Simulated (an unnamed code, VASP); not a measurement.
# Cross-check of In2Au between VASP and the unnamed code

Aim: how closely do two programs agree when they are given the same cell, functional and k mesh?

Main program and level: unnamed code; plane waves, with VASP 6.6.1 beside it; relaxation of cell and atoms at PBEsol.

The database entry behind the starting cell differs from later determinations by our own check (0.1 to 0.3 % short, probably kX units), so it need not match the best structure at ambient conditions.

## (1) The structure

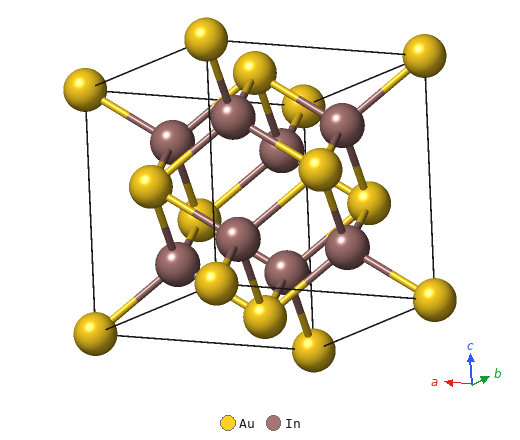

The cell as given, from a free direction (gold yellow, indium brown). This picture shows the conventional cell, with its axes. Some periodic images of atoms are drawn too.

## (2) VASP: relaxation of cell and atoms, PBEsol

The relaxed volume is the usual yardstick between codes: its relative difference is about their pressure difference at one cell divided by the bulk modulus.

Lines of VASP's logs that name or quote its potential files are left out.

File INCAR:

```
SYSTEM = In2Au
PREC = Accurate
ENCUT = 520
EDIFF = 1E-07
NELM = 100
ISMEAR = 1
SIGMA = 0.15
LREAL = .FALSE.
ALGO = Normal
GGA = PS
NBANDS = 24
LASPH = .TRUE.
LORBIT = 11
LWAVE = .FALSE.
LCHARG = .FALSE.
KPAR = 4
IBRION = 2
NSW = 50
ISIF = 3
EDIFFG = -0.005
```

File POSCAR:

```
In2Au
1.0
    0.0000000000      3.2682715948      3.2682715948
    3.2682715948      0.0000000000      3.2682715948
    3.2682715948      3.2682715948      0.0000000000
Au In
1 2
Direct
    0.0000000000      0.0000000000      0.0000000000
    0.7500000000      0.7500000000      0.7500000000
    0.2500000000      0.2500000000      0.2500000000
```

File KPOINTS:

```
Automatic mesh
0
Gamma
12 12 12
0 0 0
```

Potentials, in the order of the species: Au and In_d (PBE family, release 64).

On the command line:

```
$ mpirun -np 4 vasp_std
```

Numbers of over 12 decimals in the logs are rounded to 6 here.

Log:

```text
[banner, memory and clock lines left out]
running    4 mpi-ranks, on    1 nodes
 distrk:  each k-point on    1 cores,    4 groups
 distr:  one band on    1 cores,    1 groups

 POSCAR found type information on POSCAR AuIn
 POSCAR found :  2 types and       3 ions
|                                                                             |
|               ----> ADVICE to this user running VASP <----                  |
|                                                                             |
|     You enforced a specific xc type in the INCAR file but a different       |
|     [... a line on the potential file left out ...]
|     I HOPE YOU KNOW WHAT YOU ARE DOING!                                     |
|                                                                             |

 LDA part: xc-table for (Slater+PW92), standard interpolation
 POSCAR, INCAR and KPOINTS ok, starting setup
 FFT: planning ... GRIDC
 FFT: planning ... GRID_SOFT
 FFT: planning ... GRID
 WAVECAR not read
 entering main loop
       N       E                     dE             d eps       ncg     rms          rms(c)
DAV:   1     0.333651557097E+03    0.33365E+03   -0.18021E+04  3488   0.201E+03
DAV:   2     0.164179859804E+02   -0.31723E+03   -0.30678E+03  3568   0.466E+02
DAV:   3    -0.106484903218E+02   -0.27066E+02   -0.26755E+02  4288   0.152E+02
DAV:   4    -0.113813782514E+02   -0.73289E+00   -0.73248E+00  4024   0.259E+01
DAV:   5    -0.114182437998E+02   -0.36866E-01   -0.36865E-01  5416   0.507E+00    0.812E+00
DAV:   6    -0.107142187541E+02    0.70403E+00   -0.32198E+00  3792   0.143E+01    0.452E+00
DAV:   7    -0.106590229233E+02    0.55196E-01   -0.16947E-01  4752   0.513E+00    0.255E+00
DAV:   8    -0.106403876270E+02    0.18635E-01   -0.46293E-02  4536   0.266E+00    0.313E-01
DAV:   9    -0.106390212994E+02    0.13663E-02   -0.73437E-03  4776   0.125E+00    0.252E-01
DAV:  10    -0.106390505148E+02   -0.29215E-04   -0.68194E-04  4376   0.281E-01    0.539E-02
DAV:  11    -0.106390617037E+02   -0.11189E-04   -0.20833E-05  4808   0.388E-02    0.184E-02
DAV:  12    -0.106390676083E+02   -0.59046E-05   -0.69240E-06  3744   0.186E-02    0.562E-03
DAV:  13    -0.106390680093E+02   -0.40108E-06   -0.11351E-06  4064   0.108E-02    0.250E-03
DAV:  14    -0.106390679368E+02    0.72578E-07   -0.10038E-07  2736   0.364E-03
   1 F= -.10639068E+02 E0= -.10638799E+02  d E =-.106391E+02
 curvature:   0.00 expect dE= 0.000E+00 dE for cont linesearch  0.000E+00
 trial: gam= 0.00000 g(F)=  0.646E-48 g(S)=  0.121E-08 ort = 0.000E+00 (trialstep = 0.100E+01)
 search vector abs. value=  0.131E-08
 reached required accuracy - stopping structural energy minimisation
```

From OUTCAR (step 2):

```text
ion  position               nearest neighbor table
   1  0.000  0.000  0.000-   2 2.83   2 2.83   2 2.83   2 2.83   3 2.83   3 2.83   3 2.83   3 2.83

  LATTYP: Found a face centered cubic cell.
 ALAT       =     6.5365431896

 Subroutine GETGRP returns: Found 48 space group operations
 (whereof 48 operations were pure point group operations)

The static configuration has the point symmetry O_h .

 Found     72 irreducible k-points:

   k-points           NKPTS =     72   k-points in BZ     NKDIM =     72   number of bands    NBANDS=     24

   dimension x,y,z NGX =    36 NGY =   36 NGZ =   36
   dimension x,y,z NGXF=    72 NGYF=   72 NGZF=   72

   ENCUT  =  520.0 eV  38.22 Ry    6.18 a.u.   8.59  8.59  8.59*2*pi/ulx,y,z

   NELECT =      37.0000    total number of electrons

 k-points in reciprocal lattice and weights: Automatic mesh
   0.00000000  0.00000000  0.00000000       0.001
   0.08333333  0.00000000  0.00000000       0.005
   0.16666667  0.00000000  0.00000000       0.005
   0.25000000  0.00000000  0.00000000       0.005
   0.33333333  0.00000000  0.00000000       0.005
   0.41666667  0.00000000  0.00000000       0.005
   0.50000000  0.00000000  0.00000000       0.002
   0.08333333  0.08333333  0.00000000       0.003
   0.16666667  0.08333333  0.00000000       0.014
[...]
-0.33333333  0.50000000  0.16666667       0.007
  -0.25000000  0.50000000  0.25000000       0.003

 average (electrostatic) potential at core
       1 -66.5130       2 -93.3062       3 -93.3062

 E-fermi :   7.8022

 k-point     1 :       0.0000    0.0000    0.0000
  band No.  band energies     occupation
    ...
     12       2.1930      2.00000
     13       2.1930      2.00000
     14       2.1930      2.00000
     15       3.0407      2.00000
     16       3.0407      2.00000
     17       7.9819     -0.07069
     18      10.8197      0.00000
     19      10.8197      0.00000
     20      10.8197      0.00000
     21      11.4767      0.00000
    ...

 k-point     2 :       0.0833    0.0000    0.0000
  band No.  band energies     occupation
    ...
     12       2.1350      2.00000
     13       2.2160      2.00000
     14       2.2160      2.00000
     15       3.0316      2.00000
     16       3.0316      2.00000
     17       7.8548      0.44456
     18       9.7468     -0.00000
     19      10.4349     -0.00000
     20      10.4349     -0.00000
     21      11.4718      0.00000
    ...

 k-point     3 :       0.1667    0.0000    0.0000
  band No.  band energies     occupation
    ...
     13       2.2772      2.00000
     14       2.2772      2.00000
     15       3.0103      2.00000
     16       3.0103      2.00000
     17       7.0667      2.00000
     18       9.0700     -0.00000
     19       9.8788     -0.00000
     20       9.8788     -0.00000
     21      11.5798      0.00000
     22      11.9550      0.00000
    ...

  Total       -0.0001587     -0.0001587     -0.0001587     -0.0000000      0.0000000     -0.0000000
  in kB       -0.0036414     -0.0036414     -0.0036414     -0.0000000      0.0000000     -0.0000000
  external PRESSURE =      -0.0036414 kB  Pullay stress =       0.0000000 kB

  energy-cutoff  :      520.00
  volume of cell :       69.82
      direct lattice vectors                 reciprocal lattice vectors
     0.000000000  3.268271595  3.268271595    -0.152986062  0.152986062  0.152986062
     3.268271595  0.000000000  3.268271595     0.152986062 -0.152986062  0.152986062
     3.268271595  3.268271595  0.000000000     0.152986062  0.152986062 -0.152986062

 POSITION                                       TOTAL-FORCE (eV/Angst)
 -----------------------------------------------------------------------------------
      0.00000      0.00000      0.00000         0.000000      0.000000     -0.000000
      4.90241      4.90241      4.90241         0.000000      0.000000     -0.000000
      1.63414      1.63414      1.63414        -0.000000     -0.000000      0.000000
 -----------------------------------------------------------------------------------
    total drift:                                0.000000      0.000000      0.000000

  FREE ENERGIE OF THE ION-ELECTRON SYSTEM (eV)
  ---------------------------------------------------
  free  energy   TOTEN  =       -10.6390679368 eV

  energy  without entropy=      -10.6382596779  energy(sigma->0) =      -10.63879852

 reached required accuracy - stopping structural energy minimisation

 total charge
# of ion       s       p       d       tot
------------------------------------------
    1        0.681   0.447   8.642   9.771
    2        0.887   0.631   9.877  11.395
    3        0.887   0.631   9.877  11.395
--------------------------------------------------
tot          2.456   1.709  28.396  32.561

[... 3 further parts left out ...]
```

## (3) the unnamed code: relaxation of cell and atoms, PBEsol

The unnamed code runs on its default PAW (the set named soft_2) files.

The same cell, functional, mesh and smearing now go to the unnamed code, which takes its cutoff from its data sets.

File input.yaml:

```yaml
crystal:
  lattice:
    - [0.0, 3.2682715948, 3.2682715948]
    - [3.2682715948, 0.0, 3.2682715948]
    - [3.2682715948, 3.2682715948, 0.0]
  atoms:
    - { symbol: Au, position: [0.0, 0.0, 0.0] }
    - { symbol: In, position: [0.75, 0.75, 0.75] }
    - { symbol: In, position: [0.25, 0.25, 0.25] }
hamiltonian:
  xc: pbesol
  pseudopotentials: { kind: paw }
kpoints:
  mp_grid: { grid: [12, 12, 12] }
scf:
  occupations: { method: methfessel_paxton, width: 0.15 }
relax:
  f_tol: 0.01
  max_steps: 60
  cell: { stress_tol: 0.05 }
output:
  forces: true
  stress: true
```

On the command line:

```
$ dft run input.yaml --threads 4 --pin off --max-ram 9216MiB --backend cpu --events-out ev --progress --plain --runs-dir out
```

Log:

```text
Engine: dft, aarch64-unknown-linux-gnu
Pseudopotentials: kind: paw
Pseudopotential: Au, paw, valence charge 19, recommended cutoff 420 eV (normal), Au.paw
Pseudopotential: In, paw, valence charge 13, recommended cutoff 420 eV (normal), In.paw
Functional definition: PBEsol
  exchange = pbesol_x
  correlation = pbesol_c
Crystal: 3 atoms, lattice volume = 69.821 Å³
Basis set: ecut = 420 eV, 1363 PW (Γ), exchange–correlation on 64×64×64 points (8 copies of the dense FFT grid, shifted against one another)
Bands: 27, of which v1, the nominal top of the filled ones, is band 23 counted from 1 (22 counted from 0)
Symmetry: 48 space group operations
Space group: Fm-3m (ITA 225), of the structure as read, at distance tolerance 4.1e-5 Å
k-points: 72 of 1728
Non-local potential: Au, projectors of the file, l = 0: 3, l = 1: 2, l = 2: 2, l = 3: 1
Non-local potential: In, projectors of the file, l = 0: 2, l = 1: 2, l = 2: 2, l = 3: 2
PAW form: soft (Blöchl's): semilocal exchange-correlation on the pseudo side does not see the compensation charge
PAW frozen core: Au, regenerated for the run's functional, and the local potential with it (the file was generated under x = pbe(κ = 0.804, μ = 0.219515), c = pbe(β = 0.066725))
PAW frozen core: In, regenerated for the run's functional, and the local potential with it (the file was generated under x = pbe(κ = 0.804, μ = 0.219515), c = pbe(β = 0.066725))
PAW one-centre angular grid: Au, 590 points (default); XC on 64 Gauss nodes
PAW one-centre angular grid: In, 590 points (default); XC on 64 Gauss nodes
Initial density: superposition of atomic densities (neutral atoms: chi_scale 0, normalization atom), corrected by the library's trained network
Initial wavefunctions: pseudopotential atomic-orbital guess
Functional: x = pbesol(κ = 0.804, μ = 0.123457), c = pbesol(β = 0.046)
SCF iter   1: F=—  HF=-24058.663573 eV  |F-HF|=—  |Δ(HF+E_count)|=         —  Δρ=4.03e-3  dr2=1.03e-2  ethr=1.77e-3  ⟨swp⟩=5.6  Hψ=7690  notcnv=0
preconditioner: auto → LDOS  [metal: Δε(μ)=0.049 eV  Ē_g=13.729 eV  σ=0.150 eV  W_gap=0.27  n_scr=14 (ndim 8)  ℏωp=27.0 eV  f_vac=0.047  D(μ)=1.31/eV (n_scr^D=8)  β→1.0]
SCF iter   2: F=—  HF=-24058.664082 eV  |F-HF|=—  |Δ(HF+E_count)|=   5.09e-4  S|Δr|=    0.00e0  Δρ=3.25e-3  dr2=6.26e-3  ethr=2.29e-5  ⟨swp⟩=2.0  Hψ=3845  notcnv=0
SCF iter   3: F=—  HF=-24058.661624 eV  |F-HF|=—  |Δ(HF+E_count)|=   2.46e-3  S|Δr|=    0.00e0  Δρ=3.62e-4  dr2=1.00e-4  ethr=1.39e-5  ⟨swp⟩=2.0  Hψ=3223  notcnv=0
SCF iter   4: F=—  HF=-24058.661621 eV  |F-HF|=—  |Δ(HF+E_count)|=   3.14e-6  S|Δr|=    0.00e0  Δρ=8.00e-5  dr2=4.41e-6  ethr=2.23e-7  ⟨swp⟩=2.0  Hψ=2514  notcnv=0
SCF iter   5: F=—  HF=-24058.661619 eV  |F-HF|=—  |Δ(HF+E_count)|=   1.98e-6  S|Δr|=    0.00e0  Δρ=2.85e-5  dr2=4.58e-7  ethr=9.80e-9  ⟨swp⟩=2.0  Hψ=3457  notcnv=0
SCF iter   6: F=-24058.661618 eV  HF=-24058.661618 eV  |F-HF|=1.31e-9  |Δ(HF+E_count)|=   6.97e-8  S|Δr|=    0.00e0  Δρ=4.03e-6  dr2=7.38e-9  ethr=2.22e-10  ⟨swp⟩=4.4  Hψ=6826  notcnv=0
SCF 1 converged in 6 iterations: F = -24058.661618 eV  dr2 = 7.38e-9
  greatest PAW one-centre occupation: 1.001 electrons in one spin orbital (limit 2), on the Au atom at site 0 (counted from 0), in its partial waves of l = 0
relax step   1: F+E_penalty+E_count = -24058.66161846 eV  Δ(F+E_penalty+E_count) = +0.000e0 eV  max|allowed force component| = 4.626e-17 eV/Å  Δτ_max = 0.0000 Å  P = +0.052 GPa  Ω = 69.821 Å³  (6 SCF iters, dr2 threshold 1.00e-7 eV, accepted)
[...]
relax step   2: F+E_penalty+E_count = -24058.66159707 eV  Δ(F+E_penalty+E_count) = +2.138e-5 eV  max|allowed force component| = 3.739e-17 eV/Å  Δτ_max = 0.0000 Å  P = -0.031 GPa  Ω = 69.909 Å³  energy of the carried Pulay correction = -2.707e-5 eV  (5 SCF iters, dr2 threshold 6.68e-9 eV, accepted)
[...]
relax step   3: F+E_penalty+E_count = -24058.66161418 eV  Δ(F+E_penalty+E_count) = -1.710e-5 eV  max|allowed force component| = 8.943e-17 eV/Å  Δτ_max = 0.0000 Å  P = -0.031 GPa  Ω = 69.909 Å³  stress off target by 3.09e-2 GPa  SCF on the basis re-selected at this cell (its energy is not comparable with the rows above)  (3 SCF iters)
basis re-selected at this cell: Δ(F+E_penalty+E_count) = -1.710e-5 eV, ΔP = -0.000 GPa vs the last step (what re-selecting the basis moved, of the pressure what is left beyond the Pulay correction that the steps carried, after the strain that the cell walked since its last selection, with what the two solves' SCF thresholds leave and, on support functions, any second-order correction that the steps lacked; it is no m [...]
SCF converged after 3 iterations
Stability not checked: this state was not tested for a lower state beside it, because cold or Methfessel-Paxton smearing, or corrected tetrahedra, fill the levels in a way that the test cannot read (fill_not_monotonic; see scf.lower_state_search)
Free energy (F): -24058.661614 eV
Harris-Foulkes:  -24058.661614 eV  (|F-HF|=0.00e0)
Internal energy: -24058.660816 eV  (E = F + TS)
E sigma→0 (E₀):  -24058.661415 eV
Entropy (-TS):   -0.000798 eV (-0.266 meV/atom)
Fermi energy:    12.542752 eV
--- Per-component energies (eV) ---
  E_band       = -366.942214
  E_kinetic    = 1091.090761
  E_local      = -4710.327221  (includes V_loc(G=0)·N_el)
  E_nonlocal   = 810.922334
  E_hartree    = 1942.058257
  E_xc         = -655.115135
  E_vxc        = -476.440891  (∫ρ·V_xc dr)
  E_paw        = -17731.653668  (= ΣΔE_a)
  E_vpaw       = -966.305226  (= ΣTr[D̂ρ^β])
  E_aug_tail   = 0.001431  (compensation charges beyond the density's cutoff)
  E_ewald      = -4806.418859
  E_core_change = 0.781284  (= ΣΔE_core)
  E_smearing   = -0.000798  (= −TS)
  E_closure    = -0.000000  (closes the sum)
  Σ components = -24058.661614   (vs F -24058.661614, Δ=0.00e0)
--- Forces (eV/Å), atoms counted from 1 ---
  atom   1  Au    -0.00000000     0.00000000    -0.00000000
  atom   2  In    -0.00000000    -0.00000000    -0.00000000
  atom   3  In     0.00000000     0.00000000    -0.00000000
  max |Σ_I F_I| component: 3.70e-17 eV/Å
--- Stress (GPa, compression-positive) ---
       -0.030882       0.000000       0.000000
        0.000000      -0.030882       0.000000
        0.000000       0.000000      -0.030882
  P = ⅓ Tr σ = -0.0309 GPa (-0.309 kbar)
--- Relaxed structure (2 steps of the walk, 2 accepted, 1 SCFs on fresh bases) ---
  F+E_penalty+E_count = -24058.66161418 eV   max|allowed force component| = 8.943e-17 eV/Å   (the final SCF, on the basis selected at the relaxed cell)
  cell:  # Å, volume = 69.9087 Å³
    - [0, 3.269643, 3.269643]
    - [3.269643, 0, 3.269643]
    - [3.269643, 3.269643, 0]
  atoms:
    - { symbol: Au, position: [0, 0, 0] }
    - { symbol: In, position: [0.75, 0.75, 0.75] }
    - { symbol: In, position: [0.25, 0.25, 0.25] }
```

Run time: 9.3 s. Hardware: 4 threads of Arm Neoverse N1, shared host; peak memory 0.46 GiB; 35 s of CPU time.

## (4) Differences

Known differences besides the PAW data sets themselves: both relaxations stop at a tolerance, which leaves soft axes loose, and VASP keeps its plane-wave basis; the data sets hold 45 valence electrons in the unnamed code (default PAW (the set named soft_2) files) and 37 in VASP; the cutoff is 420 eV in the unnamed code and 520 eV in VASP; the unnamed code makes its cores anew for this functional, VASP keeps those of its PBE data sets; the unnamed code adds a Pulay correction to the stress that steers its cell, VASP none. Total energies have different zeros and are not compared.

Compared:

| quantity | unnamed code | VASP | difference |
| --- | --- | --- | --- |
| volume (Å³) | 69.91 | 69.82 | +0.13 % |
| edge a after relaxation, in the typed setting (Å) | 4.624 | 4.622 | +0.04 % |

The walks stopped with -0.03 GPa left in the unnamed code and 0.00 GPa in VASP; each walk ends within a tolerance, so the volume difference is uncertain by about these residues over the bulk modulus, most in soft cells.

## (5) What came out

* difference in volume (relaxation of cell and atoms, PBEsol): 0.13 %

In words: The difference in volume is 0.13 % (relaxation of cell and atoms, PBEsol), within the 1.2 % picked in this series as the mark of a large difference, as far as the stopping tolerances let one tell. How closely two codes agree says nothing of how well the functional describes the real material.

[Lines on the potential files, build, host, timing and source positions are cut from VASP's logs without a mark.]

[Logs are printed without paths, hosts, clocks, repeated set-up lines and the standing remarks that a program may print on its own settings, such as how far it seeks lower states.]

[Hosts, paths, dates, database ids (printed as entryN), source tags and the programs' standing remarks are cut or masked in the printed files.]
